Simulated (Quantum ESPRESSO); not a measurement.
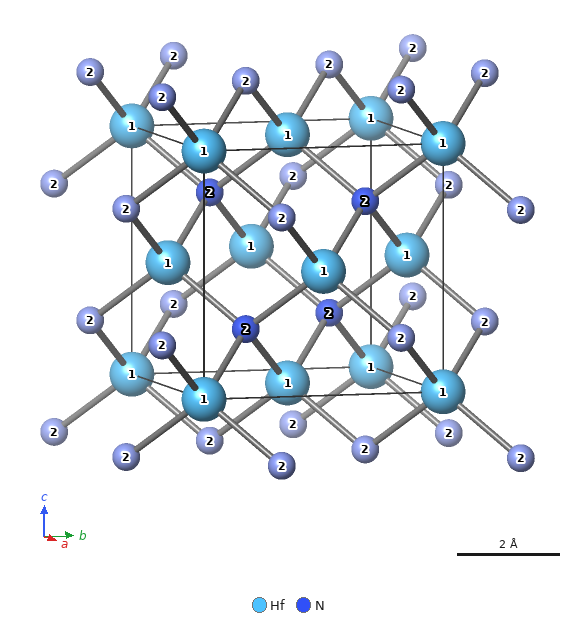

Figure 1. The structure (ball-and-stick view of the cell 4 times as large as that of the calculation, set on its symmetry axes, seen slightly off an axis; neighbours outside the cell are drawn fainter; atoms are numbered from 1 in the order of the input). An atom can appear more than once, as a periodic image.

# Run report: HfN, single-point calculation

- system: HfN (F-43m, 2 atoms in the cell)
- method: Kohn-Sham DFT of a periodic cell, PBE, SG15 PBE 1.2, no spin polarisation (Quantum ESPRESSO 7.5)

The structure derives from a Materials Project entry.

**Input**
```
&CONTROL
  calculation = 'scf'
  prefix = 'pwscf'
  outdir = './tmp'
  pseudo_dir = './pseudo'
  tprnfor = .true.
  tstress = .true.
  disk_io = 'nowf'
/
&SYSTEM
  ibrav = 0
  nat = 2
  ntyp = 2
  ecutwfc = 88
  nbnd = 23
  occupations = 'smearing'
  smearing = 'fd'
  degauss = 0.00367493
/
&ELECTRONS
  conv_thr = 4d-10
  electron_maxstep = 120
  mixing_beta = 0.5
/
ATOMIC_SPECIES
Hf   178.4900 Hf_ONCV_PBE-1.2.upf
N     14.0070 N_ONCV_PBE-1.2.upf
CELL_PARAMETERS angstrom
   0.0000000000    2.4548220000    2.4548220000
   2.4548220000    0.0000000000    2.4548220000
   2.4548220000    2.4548220000    0.0000000000
ATOMIC_POSITIONS crystal
Hf     0.0000000000    0.0000000000    0.0000000000
N      0.2500000000    0.2500000000    0.2500000000
K_POINTS automatic
4 4 4 0 0 0
```

Machine: 2 threads of Arm Neoverse V1, 24 GiB of memory available, shared host.

Launched with:
```bash
OMP_NUM_THREADS=1 mpirun -n 2 pw.x -nk 2 -in pw.in > pw.out
```

**Log**
```
This program is part of the open-source Quantum ESPRESSO suite
     for quantum simulation of materials; please cite
         "P. Giannozzi et al., J. Phys.:Condens. Matter 21 395502 (2009);
         "P. Giannozzi et al., J. Phys.:Condens. Matter 29 465901 (2017);
         "P. Giannozzi et al., J. Chem. Phys. 152 154105 (2020);
          URL
     in publications or presentations arising from this work. More details at

     Message from routine setup:
     using ibrav=0 with symmetry is DISCOURAGED, use correct ibrav instead

     K-points division:     npool     =       2
     Subspace diagonalization in iterative solution of the eigenvalue problem:
     a serial algorithm will be used

     G-vector sticks info
     --------------------
     sticks:   dense  smooth     PW     G-vecs:    dense   smooth      PW
     Sum        1039    1039    313                22219    22219    3527

     Using Slab Decomposition

     bravais-lattice index     =            0
     lattice parameter (alat)  =       6.5605  a.u.
     unit-cell volume          =     199.6580 (a.u.)^3
     number of atoms/cell      =            2
     number of atomic types    =            2
     number of electrons       =        31.00
     number of Kohn-Sham states=           23
     kinetic-energy cutoff     =      88.0000  Ry
     charge density cutoff     =     352.0000  Ry
     scf convergence threshold =      4.0E-10
     mixing beta               =       0.5000
     number of iterations used =            8  plain     mixing
     Exchange-correlation= PBE
                           (   1   4   3   4   0   0   0)

     celldm(1)=   6.560454  celldm(2)=   0.000000  celldm(3)=   0.000000
     celldm(4)=   0.000000  celldm(5)=   0.000000  celldm(6)=   0.000000

     crystal axes: (cart. coord. in units of alat)
               a(1) = (   0.000000   0.707107   0.707107 )
               a(2) = (   0.707107   0.000000   0.707107 )
               a(3) = (   0.707107   0.707107   0.000000 )

     reciprocal axes: (cart. coord. in units 2 pi/alat)
               b(1) = ( -0.707107  0.707107  0.707107 )
               b(2) = (  0.707107 -0.707107  0.707107 )
               b(3) = (  0.707107  0.707107 -0.707107 )

     PseudoPot. # 1 for Hf read from file:
     Hf_ONCV_PBE-1.2.upf
     Pseudo is Norm-conserving, Zval = 26.0
     Generated using ONCVPSP code by D. R. Hamann
     Using radial grid of  602 points,  8 beta functions with:
                l(1) =   0
                l(2) =   0
                l(3) =   1
                l(4) =   1
                l(5) =   2
                l(6) =   2
                l(7) =   3
                l(8) =   3

     PseudoPot. # 2 for N  read from file:
     N_ONCV_PBE-1.2.upf
     Pseudo is Norm-conserving, Zval =  5.0
     Generated using ONCVPSP code by D. R. Hamann
     Using radial grid of  602 points,  4 beta functions with:
                l(1) =   0
                l(2) =   0
                l(3) =   1
                l(4) =   1

     atomic species   valence    mass     pseudopotential
     Hf               26.00   178.49000     Hf( 1.00)
     N                 5.00    14.00700     N ( 1.00)

     24 Sym. Ops. (no inversion) found

   Cartesian axes

     site n.     atom                  positions (alat units)
         1        Hf     tau(   1) = (   0.0000000   0.0000000   0.0000000  )
         2        N      tau(   2) = (   0.3535534   0.3535534   0.3535534  )

     number of k points=     8  Fermi-Dirac smearing, width (Ry)=  0.0037
                       cart. coord. in units 2pi/alat
        k(    1) = (   0.0000000   0.0000000   0.0000000), wk =   0.0312500
        k(    2) = (   0.1767767   0.1767767  -0.1767767), wk =   0.2500000
        k(    3) = (  -0.3535534  -0.3535534   0.3535534), wk =   0.1250000
        k(    4) = (   0.3535534   0.0000000   0.0000000), wk =   0.1875000
        k(    5) = (  -0.1767767  -0.5303301   0.5303301), wk =   0.7500000
        k(    6) = (   0.0000000  -0.3535534   0.3535534), wk =   0.3750000
        k(    7) = (  -0.7071068   0.0000000   0.0000000), wk =   0.0937500
        k(    8) = (  -0.7071068   0.3535534   0.0000000), wk =   0.1875000

     Dense  grid:    22219 G-vectors     FFT dimensions: (  40,  40,  40)

     Initial potential from superposition of free atoms

     starting charge      30.8759, renormalised to      31.0000
     Starting wfcs are random

     Self-consistent Calculation

     iteration #  1     ecut=    88.00 Ry     beta= 0.50
     Davidson diagonalization with overlap
     ethr =  1.00E-02,  avg # of iterations = 10.1

     total energy              =    -467.22394841 Ry
     estimated scf accuracy    <       0.82094970 Ry

     iteration #  2     ecut=    88.00 Ry     beta= 0.50
     Davidson diagonalization with overlap
     ethr =  2.65E-03,  avg # of iterations =  2.1

     total energy              =    -467.46514687 Ry
     estimated scf accuracy    <       0.45290748 Ry

     iteration #  3     ecut=    88.00 Ry     beta= 0.50
     Davidson diagonalization with overlap
     ethr =  1.46E-03,  avg # of iterations =  2.0

     total energy              =    -467.54883223 Ry
     estimated scf accuracy    <       0.00607913 Ry

     iteration #  4     ecut=    88.00 Ry     beta= 0.50
     Davidson diagonalization with overlap
     ethr =  1.96E-05,  avg # of iterations =  3.2

     total energy              =    -467.54954051 Ry
     estimated scf accuracy    <       0.00026298 Ry

     iteration #  5     ecut=    88.00 Ry     beta= 0.50
     Davidson diagonalization with overlap
     ethr =  8.48E-07,  avg # of iterations =  4.1

     total energy              =    -467.54957365 Ry
     estimated scf accuracy    <       0.00003220 Ry

     iteration #  6     ecut=    88.00 Ry     beta= 0.50
     Davidson diagonalization with overlap
     ethr =  1.04E-07,  avg # of iterations =  2.0

     total energy              =    -467.54957779 Ry
     estimated scf accuracy    <       0.00000153 Ry

     iteration #  7     ecut=    88.00 Ry     beta= 0.50
     Davidson diagonalization with overlap
     ethr =  4.94E-09,  avg # of iterations =  2.0

     total energy              =    -467.54957789 Ry
     estimated scf accuracy    <       0.00000078 Ry

     iteration #  8     ecut=    88.00 Ry     beta= 0.50
     Davidson diagonalization with overlap
     ethr =  2.50E-09,  avg # of iterations =  1.2

     total energy              =    -467.54957791 Ry
     estimated scf accuracy    <       0.00000003 Ry

     iteration #  9     ecut=    88.00 Ry     beta= 0.50
     Davidson diagonalization with overlap
     ethr =  1.05E-10,  avg # of iterations =  2.0

     total energy              =    -467.54957792 Ry
     estimated scf accuracy    <          3.0E-09 Ry

     iteration # 10     ecut=    88.00 Ry     beta= 0.50
     Davidson diagonalization with overlap
     ethr =  9.66E-12,  avg # of iterations =  1.9

     total energy              =    -467.54957792 Ry
     estimated scf accuracy    <          7.6E-10 Ry

     iteration # 11     ecut=    88.00 Ry     beta= 0.50
     Davidson diagonalization with overlap
     ethr =  2.46E-12,  avg # of iterations =  2.0

     End of self-consistent calculation

          k = 0.0000 0.0000 0.0000 (  2733 PWs)   bands (ev):

   -41.6584 -10.1941 -10.1941 -10.1941   4.7185   8.4394   8.4394   8.4394
     8.5523   8.5523   8.5523   8.6713  15.5439  15.5439  15.5439  20.3259
    23.1661  23.1661  27.5550  27.5550  27.5550  34.3319  34.3319

          k = 0.1768 0.1768-0.1768 (  2782 PWs)   bands (ev):

   -41.6482 -10.4328 -10.2253 -10.2253   5.2968   8.4522   8.4522   8.4524
     8.5319   8.5319   8.5530   8.6786  14.9180  15.8904  15.8904  22.4768
    22.7842  22.7842  26.5130  27.8886  27.8886  29.6893  35.2111

          k =-0.3536-0.3536 0.3536 (  2788 PWs)   bands (ev):

   -41.6381 -10.6588 -10.2563 -10.2563   5.8073   8.4626   8.4626   8.4881
     8.5167   8.5167   8.5537   8.6338  15.2559  16.1231  16.1231  22.5209
    23.6668  23.6668  25.2648  26.2276  26.2276  30.3284  36.0564

          k = 0.3536 0.0000 0.0000 (  2786 PWs)   bands (ev):

   -41.6449 -10.4348 -10.2734 -10.2734   5.4947   8.4563   8.4563   8.4588
     8.5329   8.5336   8.5336   8.6790  14.3895  16.3188  16.3188  20.7794
    23.5386  23.9542  27.2960  27.2960  27.3245  32.4734  33.2197

          k =-0.1768-0.5303 0.5303 (  2788 PWs)   bands (ev):

   -41.6347 -10.5952 -10.3704 -10.3042   6.0216   8.4656   8.4686   8.4943
     8.5144   8.5222   8.5341   8.6229  14.8285  16.4270  16.7229  20.6151
    23.0582  23.9863  26.3816  27.2041  28.1105  31.0236  34.3699

          k = 0.0000-0.3536 0.3536 (  2778 PWs)   bands (ev):

   -41.6381 -10.5414 -10.3781 -10.2566   5.8475   8.4578   8.4653   8.4837
     8.5154   8.5241   8.5404   8.6483  15.2721  15.8058  16.3384  21.9413
    22.2951  23.6219  26.7469  27.4440  27.8988  30.2143  32.9407

          k =-0.7071 0.0000 0.0000 (  2778 PWs)   bands (ev):

   -41.6314 -10.6556 -10.3517 -10.3517   6.1917   8.4735   8.4735   8.5140
     8.5154   8.5154   8.5520   8.5618  14.0995  17.3758  17.3758  19.8419
    23.1405  24.9379  25.6374  25.6374  31.0879  31.6452  34.6690

          k =-0.7071 0.3536 0.0000 (  2780 PWs)   bands (ev):

   -41.6313 -10.5666 -10.4446 -10.3551   6.2059   8.4708   8.4741   8.4990
     8.5099   8.5197   8.5638   8.5664  15.3302  15.9151  17.4146  19.6943
    22.3704  24.5277  26.0161  27.4911  30.9885  32.0282  32.2662

     the Fermi energy is    20.7091 ev

!    total energy              =    -467.54957792 Ry
     estimated scf accuracy    <          2.2E-11 Ry
     smearing contrib. (-TS)   =      -0.00141999 Ry
     internal energy E=F+TS    =    -467.54815793 Ry

     The total energy is F=E-TS. E is the sum of the following terms:
     one-electron contribution =    -174.35853237 Ry
     hartree contribution      =     119.30040502 Ry
     xc contribution           =     -43.60287822 Ry
     ewald contribution        =    -368.88715236 Ry

     convergence has been achieved in  11 iterations

     Forces acting on atoms (cartesian axes, Ry/au):

     atom    1 type  1   force =     0.00000000    0.00000000    0.00000000
     atom    2 type  2   force =     0.00000000    0.00000000    0.00000000

     Total force =     0.000000     Total SCF correction =     0.000000

     Computing stress (Cartesian axis) and pressure

          total   stress  (Ry/bohr**3)                   (kbar)     P=       15.62
   0.00010620  -0.00000000  -0.00000000           15.62       -0.00       -0.00
  -0.00000000   0.00010620  -0.00000000           -0.00       15.62       -0.00
  -0.00000000  -0.00000000   0.00010620           -0.00       -0.00       15.62

=------------------------------------------------------------------------------=
   JOB DONE.
=------------------------------------------------------------------------------=
```

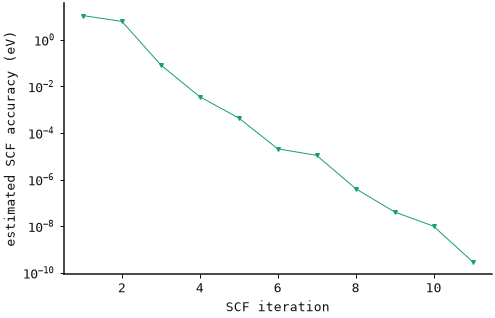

Figure 2. Convergence of the self-consistent field: estimated SCF accuracy against the iteration. The field takes 11 iterations in all.

**Key numbers**

- outcome: converged
- space group (tolerance 0.01 Å): F-43m (216)
- electrons treated: 31
- free energy: −6361.3361 eV
- Fermi energy: 20.709 eV
- gap on the k-point mesh: none (metallic)
- pressure: 1.56 GPa
- largest force (length of the vector): under 0.001 eV/Å
- wall time: 6.2 s (CPU time 12 s)
- peak memory: 0.14 GiB

**Remarks**

Points of doubt noted for this run: coarse mesh. Spin–orbit coupling is left out, which matters for Hf. The cell holds an odd number of electrons but the run has no spin polarisation, so a band is left half filled. The k-point mesh is coarse for a cell of this size, so the results may not be converged.
